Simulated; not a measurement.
# CH$_{5}$BF$_{2}$O: geometry relaxation (part 1 of 3)

The run: geometry relaxation of CH$_{5}$BF$_{2}$O. Method and program: RKS PBE0-D4/def2-TZVP.

The geometry is a transition state displaced along its imaginary mode. The reaction was set up to form B1–C6 and O2–H5 and to break B1–O2 and H5–C6 (atoms counted from 1 in the order of the input); sticks are drawn by distance alone. Figures and captions count atoms from 1; the log counts them from 0 in places.

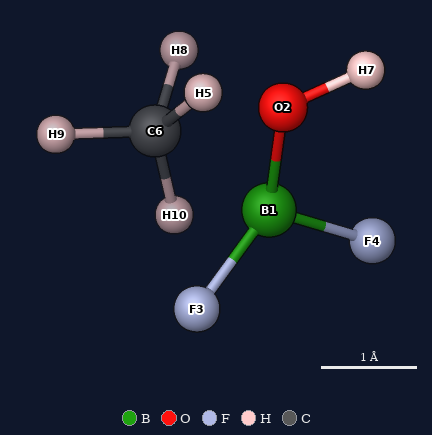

The starting structure (ball-and-stick view, seen at a tilt; atoms are numbered from 1 in the order of the input).

**Input file**
```yaml
crystal:
  periodic: [false, false, false]
  atoms:
    - {symbol: B, position_ang: [-0.314760, 0.028465, -0.843995]}
    - {symbol: O, position_ang: [0.723392, 0.949699, -1.120425]}
    - {symbol: F, position_ang: [-0.243625, -1.176306, -1.453286]}
    - {symbol: F, position_ang: [-1.567589, 0.540940, -0.698186]}
    - {symbol: H, position_ang: [0.570182, 0.272920, 0.325336]}
    - {symbol: C, position_ang: [0.165804, -0.468108, 0.993518]}
    - {symbol: H, position_ang: [0.386772, 1.846740, -1.120279]}
    - {symbol: H, position_ang: [0.170530, 0.210648, 1.834221]}
    - {symbol: H, position_ang: [0.928125, -1.236457, 1.047303]}
    - {symbol: H, position_ang: [-0.818832, -0.968440, 1.035792]}
basis:
  gaussian: {orbitals: def2-TZVP}
hamiltonian: {xc: pbe0, dispersion: d4}
relax: {f_tol: 0.005, max_steps: 200}
```

Launch command:
```bash
dft run in.yaml --threads 4 --pin off --events-out ev --progress --plain --max-ram 9574MiB
```

**Output**
```
Functional definition: PBE0
  name "PBE0"
  cite "Adamo & Barone, J. Chem. Phys. 110, 6158 (1999) doi:10.1063/1.478522"
  cite "Perdew, Burke & Ernzerhof, Phys. Rev. Lett. 77, 3865 (1996) doi:10.1103/PhysRevLett.77.3865"
  parent pbe
  parameter a = 0.25
  parameter kappa = 0.804
  parameter beta = 0.06672455060314922
  exchange = (1 - a)*pbe_x(kappa = kappa, mu = beta*pi^2/3) + a*exact_x
  correlation = pbe_c(beta = beta)
1032 factors; their error is unknown
mean field evaluation 1: about -9265.2365 eV, gradient 6.9e1 eV
mean field evaluation 2: about -9261.9433 eV, gradient 8.2e1 eV
mean field evaluation 4: about -9273.1644 eV, gradient 2.6e0 eV
mean field evaluation 8: about -9273.1776 eV, gradient 2.5e-2 eV
mean field evaluation 16: about -9273.1989 eV, gradient 2.7e-5 eV
mean field -9273.19893863 eV, -340.7837753948 hartree, gradient 2.7e-5 eV, S^2 0.000000; 0 other end points of the search recorded, 0 dependent functions left out
the calculation of the forces begins
reference -9273.19896778 eV, -340.7837764658 hartree; 21, 21 occupied and 164, 164 virtual orbitals, 1032 factors
relax step   1: F+E_penalty+E_count = -9273.31758076 eV  Δ(F+E_penalty+E_count) = +0.000e0 eV  max|allowed force component| = 2.308e0 eV/Å  Δτ_max = 0.0000 Å  (27 SCF iters, accepted)
these checks for a lower state are left out or cut short: starts, cluster_reference, orbital_swaps, neighbouring_geometries, increment
1032 factors; their error is unknown
mean field -9273.68248609 eV, -340.8015454362 hartree, gradient 9.4e-6 eV, S^2 0.000000; 0 other end points of the search recorded, 0 dependent functions left out
[... from here on the field's lines of each further geometry are left out, up to the last ...]
relax step   2: F+E_penalty+E_count = -9273.79917909 eV  Δ(F+E_penalty+E_count) = -4.816e-1 eV  max|allowed force component| = 2.084e0 eV/Å  Δτ_max = 0.1745 Å  (30 SCF iters, accepted)
relax step   3: F+E_penalty+E_count = -9274.28117230 eV  Δ(F+E_penalty+E_count) = -4.820e-1 eV  max|allowed force component| = 1.299e0 eV/Å  Δτ_max = 0.2000 Å  (36 SCF iters, accepted)
relax step   4: F+E_penalty+E_count = -9274.73495374 eV  Δ(F+E_penalty+E_count) = -4.538e-1 eV  max|allowed force component| = 1.598e0 eV/Å  Δτ_max = 0.1902 Å  (36 SCF iters, accepted)
relax step   5: F+E_penalty+E_count = -9274.91044683 eV  Δ(F+E_penalty+E_count) = -1.755e-1 eV  max|allowed force component| = 5.691e-1 eV/Å  Δτ_max = 0.1941 Å  (29 SCF iters, accepted)
relax step   6: F+E_penalty+E_count = -9274.95684338 eV  Δ(F+E_penalty+E_count) = -4.640e-2 eV  max|allowed force component| = 8.296e-1 eV/Å  Δτ_max = 0.2000 Å  (29 SCF iters, accepted)
relax step   7: F+E_penalty+E_count = -9274.98910924 eV  Δ(F+E_penalty+E_count) = -3.227e-2 eV  max|allowed force component| = 3.540e-1 eV/Å  Δτ_max = 0.0692 Å  (30 SCF iters, accepted)
relax step   8: F+E_penalty+E_count = -9274.99827463 eV  Δ(F+E_penalty+E_count) = -9.165e-3 eV  max|allowed force component| = 1.539e-1 eV/Å  Δτ_max = 0.0977 Å  (30 SCF iters, accepted)
relax step   9: F+E_penalty+E_count = -9275.00239530 eV  Δ(F+E_penalty+E_count) = -4.121e-3 eV  max|allowed force component| = 1.051e-1 eV/Å  Δτ_max = 0.0602 Å  (31 SCF iters, accepted)
relax step  10: F+E_penalty+E_count = -9275.00408370 eV  Δ(F+E_penalty+E_count) = -1.688e-3 eV  max|allowed force component| = 5.845e-2 eV/Å  Δτ_max = 0.0642 Å  (30 SCF iters, accepted)
relax step  11: F+E_penalty+E_count = -9275.00470510 eV  Δ(F+E_penalty+E_count) = -6.214e-4 eV  max|allowed force component| = 4.138e-2 eV/Å  Δτ_max = 0.0311 Å  (30 SCF iters, accepted)
relax step  12: F+E_penalty+E_count = -9275.00520444 eV  Δ(F+E_penalty+E_count) = -4.993e-4 eV  max|allowed force component| = 4.311e-2 eV/Å  Δτ_max = 0.0406 Å  (30 SCF iters, accepted)
relax step  13: F+E_penalty+E_count = -9275.00562121 eV  Δ(F+E_penalty+E_count) = -4.168e-4 eV  max|allowed force component| = 6.765e-2 eV/Å  Δτ_max = 0.0609 Å  (29 SCF iters, accepted)
relax step  14: F+E_penalty+E_count = -9275.00601725 eV  Δ(F+E_penalty+E_count) = -3.960e-4 eV  max|allowed force component| = 5.920e-2 eV/Å  Δτ_max = 0.0320 Å  (30 SCF iters, accepted)
relax step  15: F+E_penalty+E_count = -9275.00607604 eV  Δ(F+E_penalty+E_count) = -5.879e-5 eV  max|allowed force component| = 1.171e-1 eV/Å  Δτ_max = 0.0815 Å  (30 SCF iters, accepted)
relax step  16: F+E_penalty+E_count = -9275.00593713 eV  Δ(F+E_penalty+E_count) = +1.389e-4 eV  max|allowed force component| = 1.589e-1 eV/Å  Δτ_max = 0.0565 Å  (30 SCF iters, rejected (line search))
relax step  17: F+E_penalty+E_count = -9275.00701121 eV  Δ(F+E_penalty+E_count) = -9.352e-4 eV  max|allowed force component| = 2.561e-2 eV/Å  Δτ_max = 0.0141 Å  (31 SCF iters, accepted)
relax step  18: F+E_penalty+E_count = -9275.00728420 eV  Δ(F+E_penalty+E_count) = -2.730e-4 eV  max|allowed force component| = 2.663e-2 eV/Å  Δτ_max = 0.0363 Å  (29 SCF iters, accepted)
relax step  19: F+E_penalty+E_count = -9275.00657469 eV  Δ(F+E_penalty+E_count) = +7.095e-4 eV  max|allowed force component| = 1.844e-1 eV/Å  Δτ_max = 0.1040 Å  (29 SCF iters, rejected (line search))
relax step  20: F+E_penalty+E_count = -9275.00377801 eV  Δ(F+E_penalty+E_count) = +3.506e-3 eV  max|allowed force component| = 3.243e-1 eV/Å  Δτ_max = 0.0166 Å  (31 SCF iters, rejected (line search))
relax step  21: F+E_penalty+E_count = -9275.00739479 eV  Δ(F+E_penalty+E_count) = -1.106e-4 eV  max|allowed force component| = 3.833e-3 eV/Å  Δτ_max = 0.0081 Å  (31 SCF iters, accepted)
relax step  22: F+E_penalty+E_count = -9275.00780901 eV  Δ(F+E_penalty+E_count) = -4.142e-4 eV  max|allowed force component| = 3.707e-2 eV/Å  Δτ_max = 0.0620 Å  (29 SCF iters, accepted)
relax step  23: F+E_penalty+E_count = -9275.00680610 eV  Δ(F+E_penalty+E_count) = +1.003e-3 eV  max|allowed force component| = 2.086e-1 eV/Å  Δτ_max = 0.1021 Å  (29 SCF iters, rejected (line search))
relax step  24: F+E_penalty+E_count = -9275.00196218 eV  Δ(F+E_penalty+E_count) = +5.847e-3 eV  max|allowed force component| = 3.794e-1 eV/Å  Δτ_max = 0.0271 Å  (30 SCF iters, rejected (line search))
relax step  25: F+E_penalty+E_count = -9275.00796818 eV  Δ(F+E_penalty+E_count) = -1.592e-4 eV  max|allowed force component| = 1.015e-2 eV/Å  Δτ_max = 0.0132 Å  (29 SCF iters, accepted)
relax step  26: F+E_penalty+E_count = -9275.00835271 eV  Δ(F+E_penalty+E_count) = -3.845e-4 eV  max|allowed force component| = 2.068e-2 eV/Å  Δτ_max = 0.0534 Å  (29 SCF iters, accepted)
relax step  27: F+E_penalty+E_count = -9275.00819032 eV  Δ(F+E_penalty+E_count) = +1.624e-4 eV  max|allowed force component| = 1.442e-1 eV/Å  Δτ_max = 0.0831 Å  (30 SCF iters, rejected (line search))
relax step  28: F+E_penalty+E_count = -9275.00866124 eV  Δ(F+E_penalty+E_count) = -3.085e-4 eV  max|allowed force component| = 1.852e-2 eV/Å  Δτ_max = 0.0400 Å  (29 SCF iters, accepted)
relax step  29: F+E_penalty+E_count = -9275.00889891 eV  Δ(F+E_penalty+E_count) = -2.377e-4 eV  max|allowed force component| = 4.710e-2 eV/Å  Δτ_max = 0.0402 Å  (29 SCF iters, accepted)
relax step  30: F+E_penalty+E_count = -9275.00903993 eV  Δ(F+E_penalty+E_count) = -1.410e-4 eV  max|allowed force component| = 9.928e-2 eV/Å  Δτ_max = 0.0561 Å  (30 SCF iters, accepted)
relax step  31: F+E_penalty+E_count = -9275.00940303 eV  Δ(F+E_penalty+E_count) = -3.631e-4 eV  max|allowed force component| = 6.441e-2 eV/Å  Δτ_max = 0.0272 Å  (30 SCF iters, accepted)
relax step  32: F+E_penalty+E_count = -9275.00983077 eV  Δ(F+E_penalty+E_count) = -4.277e-4 eV  max|allowed force component| = 1.212e-1 eV/Å  Δτ_max = 0.1013 Å  (30 SCF iters, accepted)
relax step  33: F+E_penalty+E_count = -9275.01037286 eV  Δ(F+E_penalty+E_count) = -5.421e-4 eV  max|allowed force component| = 7.166e-2 eV/Å  Δτ_max = 0.0180 Å  (30 SCF iters, accepted)
relax step  34: F+E_penalty+E_count = -9275.01068891 eV  Δ(F+E_penalty+E_count) = -3.161e-4 eV  max|allowed force component| = 2.760e-2 eV/Å  Δτ_max = 0.0281 Å  (30 SCF iters, accepted)
relax step  35: F+E_penalty+E_count = -9275.01098698 eV  Δ(F+E_penalty+E_count) = -2.981e-4 eV  max|allowed force component| = 5.273e-2 eV/Å  Δτ_max = 0.0612 Å  (30 SCF iters, accepted)
relax step  36: F+E_penalty+E_count = -9275.01121920 eV  Δ(F+E_penalty+E_count) = -2.322e-4 eV  max|allowed force component| = 6.707e-2 eV/Å  Δτ_max = 0.0405 Å  (30 SCF iters, accepted)
relax step  37: F+E_penalty+E_count = -9275.01151750 eV  Δ(F+E_penalty+E_count) = -2.983e-4 eV  max|allowed force component| = 5.049e-2 eV/Å  Δτ_max = 0.0349 Å  (30 SCF iters, accepted)
relax step  38: F+E_penalty+E_count = -9275.01179616 eV  Δ(F+E_penalty+E_count) = -2.787e-4 eV  max|allowed force component| = 3.612e-2 eV/Å  Δτ_max = 0.0449 Å  (30 SCF iters, accepted)
relax step  39: F+E_penalty+E_count = -9275.01187896 eV  Δ(F+E_penalty+E_count) = -8.280e-5 eV  max|allowed force component| = 4.671e-2 eV/Å  Δτ_max = 0.0503 Å  (30 SCF iters, accepted)
relax step  40: F+E_penalty+E_count = -9275.01170516 eV  Δ(F+E_penalty+E_count) = +1.738e-4 eV  max|allowed force component| = 7.310e-2 eV/Å  Δτ_max = 0.0375 Å  (30 SCF iters, rejected (line search))
relax step  41: F+E_penalty+E_count = -9275.01191295 eV  Δ(F+E_penalty+E_count) = -3.399e-5 eV  max|allowed force component| = 6.367e-2 eV/Å  Δτ_max = 0.0170 Å  (31 SCF iters, accepted)
relax step  42: F+E_penalty+E_count = -9275.01207344 eV  Δ(F+E_penalty+E_count) = -1.605e-4 eV  max|allowed force component| = 1.474e-3 eV/Å  Δτ_max = 0.0061 Å  (32 SCF iters, accepted)
relax step  43: F+E_penalty+E_count = -9275.01208894 eV  Δ(F+E_penalty+E_count) = -1.550e-5 eV  max|allowed force component| = 4.779e-3 eV/Å  Δτ_max = 0.0126 Å  (31 SCF iters, accepted)
relax step  44: F+E_penalty+E_count = -9275.01209771 eV  Δ(F+E_penalty+E_count) = -8.767e-6 eV  max|allowed force component| = 6.427e-3 eV/Å  Δτ_max = 0.0158 Å  (31 SCF iters, accepted)
the calculation of the forces begins
reference -9274.91070420 eV, -340.8466816191 hartree; 21, 21 occupied and 164, 164 virtual orbitals, 1032 factors
relax step  45: F+E_penalty+E_count = -9275.01209959 eV  Δ(F+E_penalty+E_count) = -1.883e-6 eV  max|allowed force component| = 2.608e-3 eV/Å  Δτ_max = 0.0014 Å  (32 SCF iters, accepted)
```

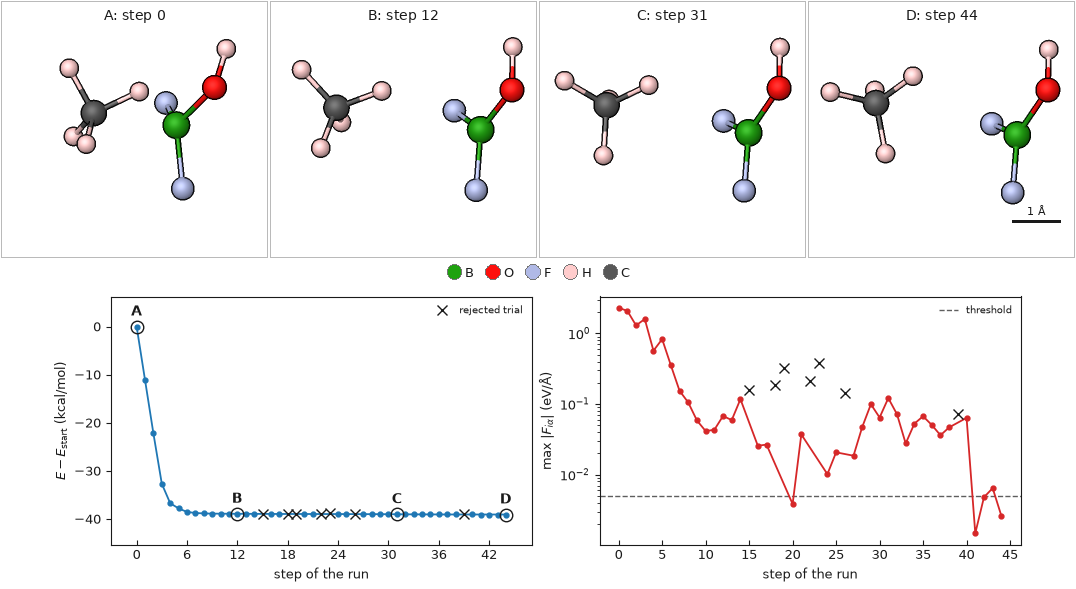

Frames of the relaxation (ball-and-stick view, seen at a tilt) above the curves, on which the letters mark them (the first geometry is step 0 here and step 1 in the log).

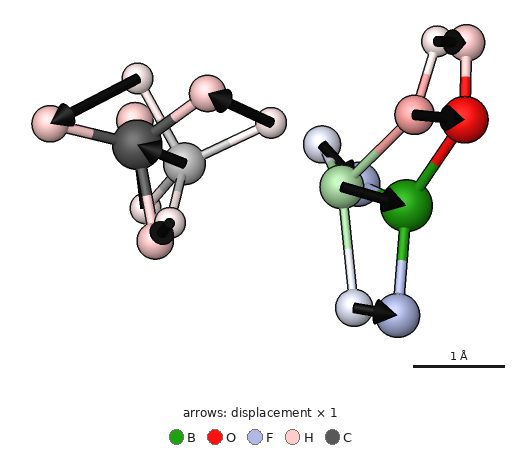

Start (faint) and end (solid) with the displacements as black arrows, at true length (ball-and-stick view, seen at a tilt). The two geometries are laid on each other by the best rigid fit. The energy falls by 39.1 kcal/mol in 44 geometry steps. The largest force component goes from 2.3 to 0.0026 eV/Å. The line search rejected the trial steps at points 15, 18, 19, 22, 23, 26, 39 (counted from 0) and went back. The largest move after the best rigid fit is that of H8, 1.26 Å. By element the largest moves are H 1.26 Å, B 0.78 Å, O 0.68 Å, F 0.62 Å, C 0.62 Å. Among the contacts that change: B1–O2 1.415 → 1.346 Å, B1–F3 1.352 → 1.317 Å, B1–F4 1.361 → 1.328 Å, C6–H10 1.105 → 1.090 Å. Among the angles that change: H5–C6–H10 132.1° → 109.9°, H5–C6–H8 92.8° → 109.2°, O2–B1–F4 116.8° → 122.2°. (Atoms are counted from 1 in the order of the input.)

```
1032 factors; their error is unknown
mean field -9274.91067294 eV, -340.8466804701 hartree, gradient 1.3e-5 eV, S^2 0.000000; 1 other end points of the search recorded, 0 dependent functions left out
the calculation of the forces begins
reference -9274.91070420 eV, -340.8466816191 hartree; 21, 21 occupied and 164, 164 virtual orbitals, 1032 factors
Total energy: -9275.01213086 eV, -340.8504089799 hartree
Atom 0 at    -0.426658     0.130823    -1.609900 Å, force    -0.000358    -0.000282     0.000548 eV/Å
Atom 1 at     0.454513     1.141532    -1.723311 Å, force    -0.000211     0.000110    -0.000184 eV/Å
Atom 2 at    -0.044730    -1.097132    -1.895680 Å, force    -0.000442     0.000816    -0.000092 eV/Å
Atom 3 at    -1.683920     0.326739    -1.230807 Å, force     0.000925    -0.000263    -0.000531 eV/Å
Atom 4 at     1.019641     0.231408     1.177316 Å, force    -0.000121    -0.001261     0.000448 eV/Å
Atom 5 at     0.322622    -0.498831     1.589003 Å, force     0.000115    -0.000049     0.000265 eV/Å
Atom 6 at     0.084070     1.997158    -1.494406 Å, force     0.000028    -0.000552     0.000221 eV/Å
Atom 7 at     0.578336    -0.692002     2.630339 Å, force    -0.000749     0.000304    -0.002608 eV/Å
Atom 8 at     0.391501    -1.427287     1.022346 Å, force     0.000139     0.001957     0.001434 eV/Å
Atom 9 at    -0.695376    -0.112306     1.535100 Å, force     0.000675    -0.000781     0.000500 eV/Å
Dipole moment:    -0.042571     0.391910     0.095460 e Å
```

**Trajectory as extended XYZ (Å, eV, eV/Å), 45 frames, from step=1 to step=45**
```
10
Properties=species:S:1:pos:R:3:forces:R:3 step=1 energy=-9273.31758
B    -0.3148    0.0285   -0.8440   -0.6142   0.2866  -1.7103
O     0.7234    0.9497   -1.1204   -0.1316   0.3632  -1.1474
F    -0.2436   -1.1763   -1.4533    0.1472   0.4161   0.4382
F    -1.5676    0.5409   -0.6982    0.3706  -0.0910   0.0921
H     0.5702    0.2729    0.3253    0.1485   0.2139  -0.3245
C     0.1658   -0.4681    0.9935   -0.6801  -1.7721   2.3083
H     0.3868    1.8467   -1.1203   -0.0009   0.1372  -0.1382
H     0.1705    0.2106    1.8342    0.1118  -0.0738   0.7911
H     0.9281   -1.2365    1.0473    0.1769  -0.0381   0.2611
H    -0.8188   -0.9684    1.0358    0.4717   0.5580  -0.5704
10
Properties=species:S:1:pos:R:3:forces:R:3 step=2 energy=-9273.79918
B    -0.3008    0.0780   -0.8751   -0.3910   0.6908  -2.0838
O     0.7077    1.0037   -1.2359   -0.5571  -0.2764  -0.3235
F    -0.2253   -1.1538   -1.4136    0.1547   0.3423   0.3584
F    -1.5512    0.5697   -0.6841    0.3707  -0.1126   0.1467
H     0.5777    0.2566    0.3581   -0.1177  -0.4366   0.5592
C     0.1691   -0.5030    1.0598    0.1509  -0.3215   1.5556
H     0.3550    1.8966   -1.2845    0.0277  -0.0572   0.0124
H     0.1634    0.1116    1.9673    0.0035  -0.2301   0.0724
H     0.9220   -1.2850    1.1206    0.0615   0.0115   0.0430
H    -0.8176   -0.9745    0.9875    0.2968   0.3897  -0.3403
10
Properties=species:S:1:pos:R:3:forces:R:3 step=3 energy=-9274.28117
B    -0.2983    0.1597   -1.0577   -1.2990  -0.5284  -0.2050
O     0.6823    1.0444   -1.3849   -0.2665  -0.1678  -0.5637
F    -0.1903   -1.1419   -1.3714    0.0511   0.8417  -0.3498
F    -1.5189    0.5756   -0.6079    0.7862   0.0116  -0.8483
H     0.5146    0.1720    0.3784    0.0730  -0.2987   0.7831
C     0.1706   -0.5359    1.1446    0.2786   0.0437   0.8648
H     0.3723    1.9489   -1.3326    0.0248   0.1969   0.0663
H     0.1423    0.0790    2.0457    0.1035  -0.2329   0.1756
H     0.9317   -1.3091    1.1858    0.0819  -0.0549   0.2382
H    -0.8065   -0.9924    1.0000    0.1664   0.1890  -0.1611
```

The PBE0-D4/def2-TZVP run behind this (10 atoms in its input) needed 93 s of wall time on 4 threads of Arm Neoverse V1. The host was shared with other jobs. The program was a development build.
